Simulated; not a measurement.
# Vibrational modes of HgS

HgS, trigonal, space group P3₂21 (No. 154), with a = 4.145 Å and c = 9.496 Å. The arrows show how the atoms move in three of the vibrations at the zone centre; half a period later all arrows turn round. Modes computed with PBEsol by linear response (a plane-wave cutoff of 420 eV and 9 × 9 × 4 k-points).

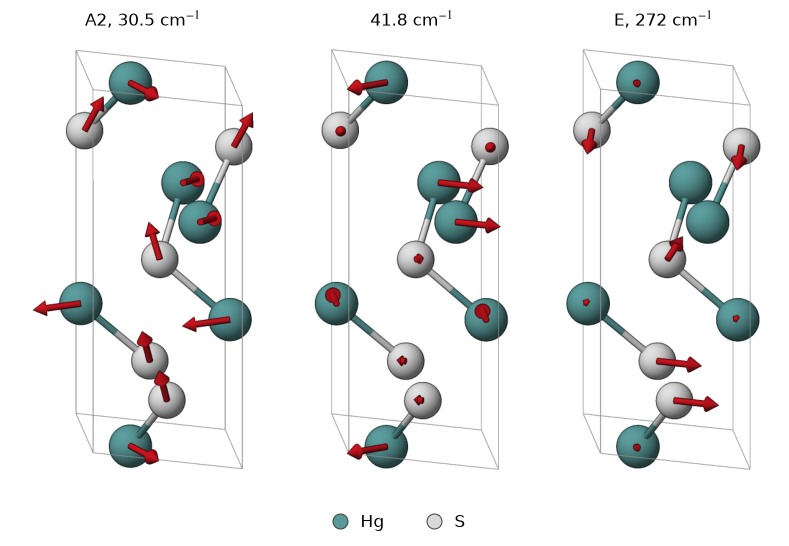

The A2 mode at 30.5 cm⁻¹: Hg has 90 % of the kinetic energy. It absorbs infrared light. The mode at 41.8 cm⁻¹: Hg has 99 % of the kinetic energy. It absorbs no infrared light. The E mode at 272 cm⁻¹ is twofold, so the motion can also point elsewhere; in it S has 90 % of the kinetic energy. It absorbs infrared light. For polar vibrations these are the transverse frequencies; the longitudinal partner, which the crystal's own electric field lifts, lies higher.

Its chains are held together partly by dispersion forces, which PBEsol leaves out, so the cell and its soft modes are uncertain.

Cost of the run (DFPT phonons, PBEsol, HgS, 6 atoms, k-mesh 9×9×4, cutoff 420 eV): 10 min of wall time on 4 threads of Intel Xeon at 2.50GHz (Skylake/Cascade Lake), shared host.
